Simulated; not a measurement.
# TiH: ions taken out, part 2 of 3

The task, for TiH: relax the crystal and see what removing or replacing H costs.

DFT r2SCAN, scalar-relativistic, plane waves, PAW. Earlier steps stand in the parts before.

## 7. The log goes on: 2 of 2 H taken out, relaxed

Output, continued:

```text
SCF iter   2: F=—  HF=-5008.625827 eV  |F-HF|=—  |Δ(HF+E_count)|=   2.83e-2  Δρ=1.59e-3  dr2=6.64e-4  dr2_τ=3.24e-5  ethr=1.40e-6  ⟨swp⟩=2.1  Hψ=888  notcnv=0
SCF iter   3: F=—  HF=-5008.626072 eV  |F-HF|=—  |Δ(HF+E_count)|=   2.45e-4  Δρ=8.85e-4  dr2=1.96e-4  dr2_τ=6.46e-6  ethr=1.40e-6  ⟨swp⟩=1.8  Hψ=602  notcnv=0
SCF iter   4: F=—  HF=-5008.626161 eV  |F-HF|=—  |Δ(HF+E_count)|=   8.96e-5  Δρ=4.45e-4  dr2=3.27e-5  dr2_τ=2.75e-6  ethr=8.15e-7  ⟨swp⟩=1.1  Hψ=488  notcnv=0
SCF iter   5: F=—  HF=-5008.626187 eV  |F-HF|=—  |Δ(HF+E_count)|=   2.61e-5  Δρ=2.60e-4  dr2=2.06e-5  dr2_τ=5.29e-7  ethr=1.36e-7  ⟨swp⟩=2.0  Hψ=784  notcnv=0
SCF iter   6: F=—  HF=-5008.626191 eV  |F-HF|=—  |Δ(HF+E_count)|=   3.53e-6  Δρ=1.11e-4  dr2=3.80e-6  dr2_τ=4.62e-8  ethr=8.58e-8  ⟨swp⟩=1.0  Hψ=480  notcnv=0
SCF iter   7: F=—  HF=-5008.626192 eV  |F-HF|=—  |Δ(HF+E_count)|=   6.85e-7  Δρ=3.19e-5  dr2=3.07e-7  dr2_τ=4.31e-9  ethr=1.58e-8  ⟨swp⟩=1.1  Hψ=500  notcnv=0
SCF iter   8: F=-5008.626192 eV  HF=-5008.626192 eV  |F-HF|=1.69e-9  |Δ(HF+E_count)|=   5.72e-8  Δρ=6.33e-6  dr2=1.20e-8  dr2_τ=1.83e-10  ethr=8.33e-10  ⟨swp⟩=3.2  Hψ=1346  notcnv=0
the search or the solves at the SCF's close seem to have found levels that the self-consistency loop had missed (the run counts 1). By its estimate they hold under 1e-12 electrons; where the run keeps them, the occupations were computed again with them
SCF 8 converged in 8 iterations: F = -5008.626192 eV  dr2 = 1.20e-8
relax step   8: F+E_penalty+E_count = -5008.62619163 eV  Δ(F+E_penalty+E_count) = +2.696e-4 eV  max|allowed force component| = 2.558e-30 eV/Å  Δτ_max = 0.0000 Å  P = -0.063 GPa  Ω = 34.840 Å³  energy of the carried Pulay correction = +2.984e-3 eV  (8 SCF iters, dr2 threshold 2.00e-7 eV, rejected (line search))
Crystal: 2 atoms, lattice volume = 34.850 Å³
Basis set: ecut = 500 eV, 903 PW (Γ), exchange–correlation on 96×96×144 points (64 copies of the dense FFT grid, shifted against one another)
iter 1 solved again at ethr=7.55e-7 eV; its pass at ethr=3.10e-3 eV (dr2=1.81e-4 eV) is discarded
SCF iter   1: F=—  HF=-5008.616025 eV  |F-HF|=—  |Δ(HF+E_count)|=         —  Δρ=1.25e-3  dr2=1.76e-4  dr2_τ=7.40e-3  ethr=7.55e-7  ⟨swp⟩=1.8  Hψ=3265  notcnv=0
preconditioner: auto → none  [insulator: Δε(μ)=0.119 eV  Ē_g=3.030 eV  σ=0.100 eV  W_gap=0.59  n_scr=6 (ndim 8)  ℏωp=17.8 eV  f_vac=0.000  D(μ)=3.28/eV (n_scr^D=36)  ε∞_Penn≈35.5]
SCF iter   2: F=—  HF=-5008.627598 eV  |F-HF|=—  |Δ(HF+E_count)|=   1.16e-2  Δρ=1.04e-3  dr2=2.89e-4  dr2_τ=1.46e-5  ethr=7.33e-7  ⟨swp⟩=2.1  Hψ=851  notcnv=0
SCF iter   3: F=—  HF=-5008.627671 eV  |F-HF|=—  |Δ(HF+E_count)|=   7.35e-5  Δρ=7.24e-4  dr2=1.33e-4  dr2_τ=4.17e-6  ethr=7.33e-7  ⟨swp⟩=1.0  Hψ=480  notcnv=0
SCF iter   4: F=—  HF=-5008.627706 eV  |F-HF|=—  |Δ(HF+E_count)|=   3.45e-5  Δρ=5.11e-4  dr2=4.76e-5  dr2_τ=3.27e-6  ethr=5.56e-7  ⟨swp⟩=1.0  Hψ=480  notcnv=0
SCF iter   5: F=—  HF=-5008.627747 eV  |F-HF|=—  |Δ(HF+E_count)|=   4.14e-5  Δρ=1.49e-4  dr2=3.89e-6  dr2_τ=2.62e-7  ethr=1.98e-7  ⟨swp⟩=2.9  Hψ=833  notcnv=0
SCF iter   6: F=—  HF=-5008.627736 eV  |F-HF|=—  |Δ(HF+E_count)|=   1.09e-5  Δρ=3.01e-4  dr2=2.76e-5  dr2_τ=6.56e-7  ethr=1.62e-8  ⟨swp⟩=2.0  Hψ=845  notcnv=0
SCF iter   7: F=—  HF=-5008.627742 eV  |F-HF|=—  |Δ(HF+E_count)|=   5.57e-6  Δρ=1.32e-4  dr2=5.36e-6  dr2_τ=1.01e-7  ethr=1.62e-8  ⟨swp⟩=2.2  Hψ=843  notcnv=0
SCF iter   8: F=—  HF=-5008.627740 eV  |F-HF|=—  |Δ(HF+E_count)|=   2.06e-6  Δρ=7.21e-5  dr2=1.58e-6  dr2_τ=3.30e-8  ethr=1.62e-8  ⟨swp⟩=1.0  Hψ=480  notcnv=0
SCF iter   9: F=—  HF=-5008.627741 eV  |F-HF|=—  |Δ(HF+E_count)|=   1.11e-6  Δρ=2.83e-5  dr2=2.40e-7  dr2_τ=5.19e-9  ethr=6.58e-9  ⟨swp⟩=1.0  Hψ=480  notcnv=0
SCF iter  10: F=-5008.627741 eV  HF=-5008.627741 eV  |F-HF|=4.18e-11  |Δ(HF+E_count)|=   4.71e-8  Δρ=7.03e-7  dr2=1.14e-10  dr2_τ=8.18e-12  ethr=1.92e-12  ⟨swp⟩=3.0  Hψ=2157  notcnv=0
the search or the solves at the SCF's close seem to have found levels that the self-consistency loop had missed (the run counts 1). By its estimate they hold under 1e-12 electrons; where the run keeps them, the occupations were computed again with them
SCF 9 converged in 10 iterations: F = -5008.627741 eV  dr2 = 1.14e-10
relax step   9: F+E_penalty+E_count = -5008.62774111 eV  Δ(F+E_penalty+E_count) = -1.280e-3 eV  max|allowed force component| = 3.464e-30 eV/Å  Δτ_max = 0.0000 Å  P = -0.054 GPa  Ω = 34.850 Å³  energy of the carried Pulay correction = +2.986e-3 eV  (10 SCF iters, accepted)
Crystal: 2 atoms, lattice volume = 34.794 Å³
iter 1 solved again at ethr=3.61e-7 eV; its pass at ethr=3.10e-3 eV (dr2=8.66e-5 eV) is discarded
SCF iter   1: F=—  HF=-5008.620614 eV  |F-HF|=—  |Δ(HF+E_count)|=         —  Δρ=8.99e-4  dr2=8.85e-5  dr2_τ=3.96e-3  ethr=3.61e-7  ⟨swp⟩=2.1  Hψ=3251  notcnv=0
preconditioner: auto → none  [metal: Δε(μ)=0.092 eV  Ē_g=3.036 eV  σ=0.100 eV  W_gap=0.46  n_scr=6 (ndim 8)  ℏωp=17.8 eV  f_vac=0.000  D(μ)=2.81/eV (n_scr^D=36)]
SCF iter   2: F=—  HF=-5008.627443 eV  |F-HF|=—  |Δ(HF+E_count)|=   6.83e-3  Δρ=7.54e-4  dr2=1.48e-4  dr2_τ=7.77e-6  ethr=3.61e-7  ⟨swp⟩=2.2  Hψ=855  notcnv=0
SCF iter   3: F=—  HF=-5008.627491 eV  |F-HF|=—  |Δ(HF+E_count)|=   4.74e-5  Δρ=4.87e-4  dr2=5.94e-5  dr2_τ=1.99e-6  ethr=3.61e-7  ⟨swp⟩=1.0  Hψ=480  notcnv=0
SCF iter   4: F=—  HF=-5008.627512 eV  |F-HF|=—  |Δ(HF+E_count)|=   2.12e-5  Δρ=3.08e-4  dr2=1.69e-5  dr2_τ=1.24e-6  ethr=2.47e-7  ⟨swp⟩=1.0  Hψ=480  notcnv=0
SCF iter   5: F=—  HF=-5008.627525 eV  |F-HF|=—  |Δ(HF+E_count)|=   1.37e-5  Δρ=1.74e-4  dr2=9.06e-6  dr2_τ=2.25e-7  ethr=7.03e-8  ⟨swp⟩=2.1  Hψ=789  notcnv=0
SCF iter   6: F=—  HF=-5008.627526 eV  |F-HF|=—  |Δ(HF+E_count)|=   7.30e-7  Δρ=1.07e-4  dr2=3.45e-6  dr2_τ=3.76e-8  ethr=3.78e-8  ⟨swp⟩=1.0  Hψ=480  notcnv=0
SCF iter   7: F=—  HF=-5008.627527 eV  |F-HF|=—  |Δ(HF+E_count)|=   4.79e-7  Δρ=5.25e-5  dr2=8.27e-7  dr2_τ=1.25e-8  ethr=1.44e-8  ⟨swp⟩=1.0  Hψ=480  notcnv=0
SCF iter   8: F=-5008.627527 eV  HF=-5008.627527 eV  |F-HF|=2.07e-8  |Δ(HF+E_count)|=   1.47e-7  Δρ=2.12e-5  dr2=1.34e-7  dr2_τ=2.43e-9  ethr=8.33e-10  ⟨swp⟩=2.5  Hψ=1472  notcnv=0
SCF 10 converged in 8 iterations: F = -5008.627527 eV  dr2 = 1.34e-7
relax step  10: F+E_penalty+E_count = -5008.62752683 eV  Δ(F+E_penalty+E_count) = +2.143e-4 eV  max|allowed force component| = 1.790e-29 eV/Å  Δτ_max = 0.0000 Å  P = +0.096 GPa  Ω = 34.794 Å³  energy of the carried Pulay correction = +3.019e-3 eV  (8 SCF iters, dr2 threshold 2.00e-7 eV, rejected (line search))
iter 1 solved again at ethr=9.43e-8 eV; its pass at ethr=3.10e-3 eV (dr2=2.26e-5 eV) is discarded
SCF iter   1: F=—  HF=-5008.626469 eV  |F-HF|=—  |Δ(HF+E_count)|=         —  Δρ=4.67e-4  dr2=2.40e-5  dr2_τ=1.05e-3  ethr=9.43e-8  ⟨swp⟩=2.6  Hψ=3184  notcnv=0
preconditioner: auto → none  [insulator: Δε(μ)=0.104 eV  Ē_g=3.032 eV  σ=0.100 eV  W_gap=0.53  n_scr=6 (ndim 8)  ℏωp=17.8 eV  f_vac=0.000  D(μ)=3.02/eV (n_scr^D=36)  ε∞_Penn≈35.4]
SCF iter   2: F=—  HF=-5008.628149 eV  |F-HF|=—  |Δ(HF+E_count)|=   1.68e-3  Δρ=3.84e-4  dr2=3.85e-5  dr2_τ=2.02e-6  ethr=9.43e-8  ⟨swp⟩=2.1  Hψ=853  notcnv=0
SCF iter   3: F=—  HF=-5008.628160 eV  |F-HF|=—  |Δ(HF+E_count)|=   1.12e-5  Δρ=2.61e-4  dr2=1.71e-5  dr2_τ=5.80e-7  ethr=9.43e-8  ⟨swp⟩=1.0  Hψ=480  notcnv=0
SCF iter   4: F=—  HF=-5008.628158 eV  |F-HF|=—  |Δ(HF+E_count)|=   2.12e-6  Δρ=1.77e-4  dr2=5.54e-6  dr2_τ=4.15e-7  ethr=7.11e-8  ⟨swp⟩=1.0  Hψ=480  notcnv=0
SCF iter   5: F=—  HF=-5008.628164 eV  |F-HF|=—  |Δ(HF+E_count)|=   6.09e-6  Δρ=4.89e-5  dr2=4.73e-7  dr2_τ=2.68e-8  ethr=2.31e-8  ⟨swp⟩=3.0  Hψ=844  notcnv=0
SCF iter   6: F=—  HF=-5008.628167 eV  |F-HF|=—  |Δ(HF+E_count)|=   3.09e-6  Δρ=1.09e-4  dr2=3.57e-6  dr2_τ=8.41e-8  ethr=1.97e-9  ⟨swp⟩=2.0  Hψ=845  notcnv=0
SCF iter   7: F=—  HF=-5008.628168 eV  |F-HF|=—  |Δ(HF+E_count)|=   5.02e-7  Δρ=4.69e-5  dr2=6.71e-7  dr2_τ=1.26e-8  ethr=1.97e-9  ⟨swp⟩=2.1  Hψ=836  notcnv=0
SCF iter   8: F=—  HF=-5008.628168 eV  |F-HF|=—  |Δ(HF+E_count)|=   1.09e-7  Δρ=1.86e-5  dr2=1.05e-7  dr2_τ=2.19e-9  ethr=1.97e-9  ⟨swp⟩=1.2  Hψ=538  notcnv=0
SCF iter   9: F=—  HF=-5008.628168 eV  |F-HF|=—  |Δ(HF+E_count)|=   2.01e-8  Δρ=5.24e-6  dr2=8.19e-9  dr2_τ=1.76e-10  ethr=4.37e-10  ⟨swp⟩=1.1  Hψ=524  notcnv=0
SCF iter  10: F=-5008.628168 eV  HF=-5008.628168 eV  |F-HF|=3.64e-12  |Δ(HF+E_count)|=   1.80e-9  Δρ=1.35e-7  dr2=4.92e-12  dr2_τ=3.12e-13  ethr=1.92e-12  ⟨swp⟩=2.0  Hψ=1737  notcnv=0
SCF 11 converged in 10 iterations: F = -5008.628168 eV  dr2 = 4.92e-12
relax step  11: F+E_penalty+E_count = -5008.62816796 eV  Δ(F+E_penalty+E_count) = -4.268e-4 eV  max|allowed force component| = 2.687e-30 eV/Å  Δτ_max = 0.0000 Å  P = -0.016 GPa  Ω = 34.831 Å³  energy of the carried Pulay correction = +2.996e-3 eV  (10 SCF iters, accepted)
Basis set: ecut = 500 eV, 903 PW (Γ), exchange–correlation on 96×96×120 points (64 copies of the dense FFT grid, shifted against one another)
Initial wavefunctions: pseudopotential atomic-orbital guess (no wavefunctions were taken with the density)
iter 1 solved again at ethr=1.53e-8 eV; its pass at ethr=3.10e-3 eV (dr2=3.67e-6 eV) is discarded
SCF iter   1: F=—  HF=-5008.626066 eV  |F-HF|=—  |Δ(HF+E_count)|=         —  Δρ=3.09e-4  dr2=3.25e-6  dr2_τ=5.08e-5  ethr=1.53e-8  ⟨swp⟩=2.5  Hψ=3201  notcnv=0
preconditioner: auto → none  [insulator: Δε(μ)=0.109 eV  Ē_g=3.033 eV  σ=0.100 eV  W_gap=0.54  n_scr=6 (ndim 8)  ℏωp=17.8 eV  f_vac=0.000  D(μ)=2.97/eV (n_scr^D=36)  ε∞_Penn≈35.4]
SCF iter   2: F=—  HF=-5008.626079 eV  |F-HF|=—  |Δ(HF+E_count)|=   1.21e-5  Δρ=1.54e-4  dr2=1.01e-6  dr2_τ=1.62e-6  ethr=1.35e-8  ⟨swp⟩=2.4  Hψ=783  notcnv=0
SCF iter   3: F=—  HF=-5008.626085 eV  |F-HF|=—  |Δ(HF+E_count)|=   6.19e-6  Δρ=4.22e-5  dr2=5.68e-7  dr2_τ=2.87e-8  ethr=4.22e-9  ⟨swp⟩=2.2  Hψ=777  notcnv=0
SCF iter   4: F=—  HF=-5008.626085 eV  |F-HF|=—  |Δ(HF+E_count)|=   1.66e-7  Δρ=6.90e-6  dr2=1.35e-8  dr2_τ=1.25e-9  ethr=2.37e-9  ⟨swp⟩=3.0  Hψ=858  notcnv=0
SCF iter   5: F=—  HF=-5008.626085 eV  |F-HF|=—  |Δ(HF+E_count)|=   6.31e-9  Δρ=2.40e-6  dr2=9.13e-10  dr2_τ=3.18e-10  ethr=5.61e-11  ⟨swp⟩=3.0  Hψ=857  notcnv=0
SCF iter   6: F=-5008.626085 eV  HF=-5008.626085 eV  |F-HF|=1.82e-12  |Δ(HF+E_count)|=  9.99e-10  Δρ=2.70e-7  dr2=2.24e-11  dr2_τ=1.28e-12  ethr=1.92e-12  ⟨swp⟩=4.0  Hψ=1418  notcnv=0
SCF 12 converged in 6 iterations: F = -5008.626085 eV  dr2 = 2.24e-11
relax step  12: F+E_penalty+E_count = -5008.62608454 eV  Δ(F+E_penalty+E_count) = +2.083e-3 eV  max|allowed force component| = 2.786e-30 eV/Å  Δτ_max = 0.0000 Å  P = -0.069 GPa  Ω = 34.831 Å³  stress off target by 6.94e-2 GPa  SCF on the basis re-selected at this cell (its energy is not comparable with the rows above)  (6 SCF iters)
basis re-selected at this cell: Δ(F+E_penalty+E_count) = +2.083e-3 eV, ΔP = -0.053 GPa vs the last step (what re-selecting the basis moved, of the pressure what is left beyond the Pulay correction that the steps carried, after the strain that the cell walked since its last selection, with what the two solves' SCF thresholds leave and, on support functions, any second-order correction that the steps lacked; it is no measure of the basis error at this ecutwfc). The dense FFT grid was sized anew with the basis: this SCF ran on 24×24×30 points, the steps before it on 24×24×36, so part of this shift can come from that change (see relax.cell in the input reference). This SCF's stress stands 6.94e-2 GPa from its target on what of the cell is left free (relax.cell.stress_tol is 2.40e-1 GPa) and its largest allowed force component is 2.79e-30 eV/Å (relax.f_tol is 3.25e-2 eV/Å): within both
SCF converged after 6 iterations
Free energy (F): -5008.626085 eV
Harris-Foulkes:  -5008.626085 eV  (|F-HF|=1.82e-12)
Internal energy: -5008.611257 eV  (E = F + TS)
E sigma→0 (E₀):  -5008.618671 eV
Entropy (-TS):   -0.014828 eV (-7.414 meV/atom)
Fermi energy:    13.199356 eV
--- Per-component energies (eV) ---
  E_band       = -342.669988
  E_kinetic    = 544.559258
  E_local      = -1620.762143  (includes V_loc(G=0)·N_el)
  E_nonlocal   = 14.423456
  E_hartree    = 662.997518
  E_xc         = -185.534964
  E_vxc        = -265.240268  (∫ρ·V_xc dr)
  E_paw        = -2113.285483  (= ΣΔE_a)
  E_vpaw       = -359.920080  (= ΣTr[D̂ρ^β])
  E_aug_tail   = 0.000182  (compensation charges beyond the density's cutoff)
  E_vtau       = 18.274776  (kinetic-family band-sum trace: ∫τ·v_τ [+ j·A + Jᵃ·Aᵃ] dr)
  E_ewald      = -2310.502166
  E_core_change = -0.506914  (= ΣΔE_core)
  E_smearing   = -0.014828  (= −TS)
  E_closure    = -0.000000  (closes the sum)
  Σ components = -5008.626085   (vs F -5008.626085, Δ=0.00e0)
--- Forces (eV/Å), atoms counted from 1 ---
  atom   1  Ti     0.00000000     0.00000000    -0.00000000
  atom   2  Ti    -0.00000000     0.00000000     0.00000000
  max |Σ_I F_I| component: 2.32e-30 eV/Å
--- Stress (GPa, compression-positive) ---
       -0.069426      -0.000000       0.000000
       -0.000000      -0.069426      -0.000000
        0.000000      -0.000000      -0.067436
  P = ⅓ Tr σ = -0.0688 GPa (-0.688 kbar)
--- Band table (eV; the first three rows and the last of 30) ---
  k-point 0: bands = ["-45.8982", "-45.7291", "-21.3284", "-20.9389", "-20.9389", "-20.6954", "-20.6954", "-20.6856", "6.7103", "10.5660", "11.4233", "14.1621", "14.1621", "14.2137", "15.9385", "16.0076"]
  k-point 1: bands = ["-45.8735", "-45.7540", "-21.2418", "-20.9036", "-20.9036", "-20.7878", "-20.7314", "-20.7314", "7.4008", "10.4577", "11.7563", "13.7042", "14.4646", "14.4646", "14.8761", "15.5309"]
  k-point 2: bands = ["-45.8138", "-45.8138", "-21.0225", "-21.0225", "-20.8179", "-20.8179", "-20.8179", "-20.8179", "9.1332", "9.1332", "12.6463", "12.6463", "14.5884", "14.5884", "15.3336", "15.3336"]
  k-point 29: bands = ["-45.7313", "-45.7313", "-21.1353", "-21.1353", "-21.1353", "-21.1353", "-20.9379", "-20.9379", "11.6464", "11.6464", "12.7645", "12.7645", "12.7645", "12.7645", "15.5824", "15.5824"]
--- Relaxed structure (11 steps of the walk, 8 accepted, 1 SCFs on fresh bases) ---
  F+E_penalty+E_count = -5008.62608454 eV   max|allowed force component| = 2.786e-30 eV/Å   (the final SCF, on the basis selected at the relaxed cell)
  cell:  # Å, volume = 34.8315 Å³
    - [2.9146041836492422, 2.7891158640053257e-33, 1.430982629475408e-33]
    - [1.457000824480394e-33, 2.9146041836492422, 8.742004946882364e-34]
    - [2.600583014125683e-33, 1.3526245678705677e-33, 4.100273842275331]
  atoms:
    - { symbol: Ti, position: [0.5, -8.552847072295026e-50, 0.49999999999999994] }
    - { symbol: Ti, position: [-9.511725912321882e-68, 0.5, -2.1382117680737565e-50] }
```

Run time: 22 s. Hardware: 2 threads of Arm Neoverse V1, shared host; peak memory 0.4 GiB.

Relaxation path:

| step | energy from step 1 (eV/cell) | largest force component (eV/Å) | pressure (GPa) | volume (Å³) |
| --- | --- | --- | --- | --- |
| 1 | 0.0000 | 0.0000 | -11.99 | 39.57 |
| 2 | -0.2100 | 0.0000 | -1.72 | 35.31 |
| 3 | -0.2187 | 0.0000 | 0.66 | 34.64 |
| 4 | -0.2199 | 0.0000 | 0.05 | 34.83 |
| 5 | -0.2208 | 0.0000 | -0.18 | 34.91 |
| 6x | -0.2047 | 0.0000 | -0.57 | 34.98 |
| 7 | -0.2218 | 0.0000 | -0.06 | 34.87 |
| 8x | -0.2215 | 0.0000 | -0.06 | 34.84 |
| 9 | -0.2230 | 0.0000 | -0.05 | 34.85 |
| 10x | -0.2228 | 0.0000 | 0.10 | 34.79 |
| 11 | -0.2235 | 0.0000 | -0.02 | 34.83 |
| 12 | -0.2214 | 0.0000 | -0.07 | 34.83 |

Step 1 is the start. Step 12 repeats the geometry before on a plane-wave basis chosen anew for that cell, so the energy can jump there without any move; the table keeps such jumps. 3 steps were tried and not accepted (marked x).

| input's cell | before | after | change |
| --- | --- | --- | --- |
| a (Å) | 2.946 | 2.915 | -1.1 % |
| b (Å) | 2.946 | 2.915 | -1.1 % |
| c (Å) | 4.559 | 4.100 | -10.1 % |
| volume (Å³/atom) | 19.79 | 17.42 | -12.0 % |

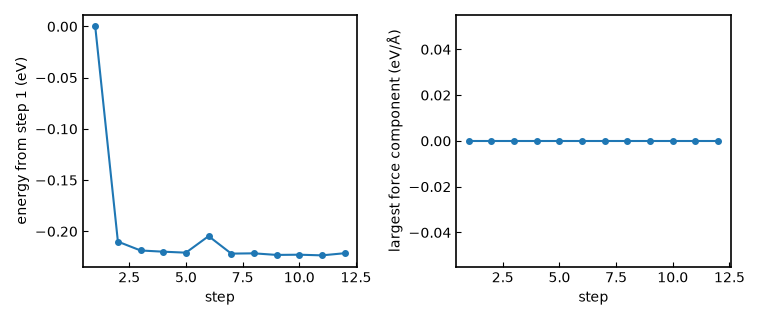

How energy and force went from step to step.

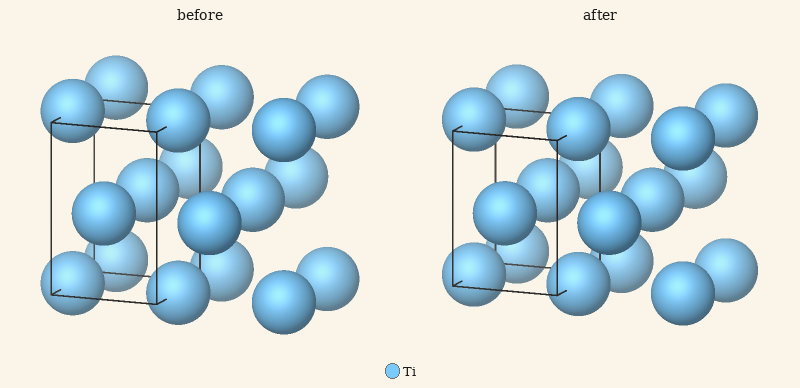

Before and after, at one scale, seen slightly off an axis. 2×2×1 cells are drawn; atoms on the faces stand again on the opposite ones.

(Continued in part 3 of 3.)
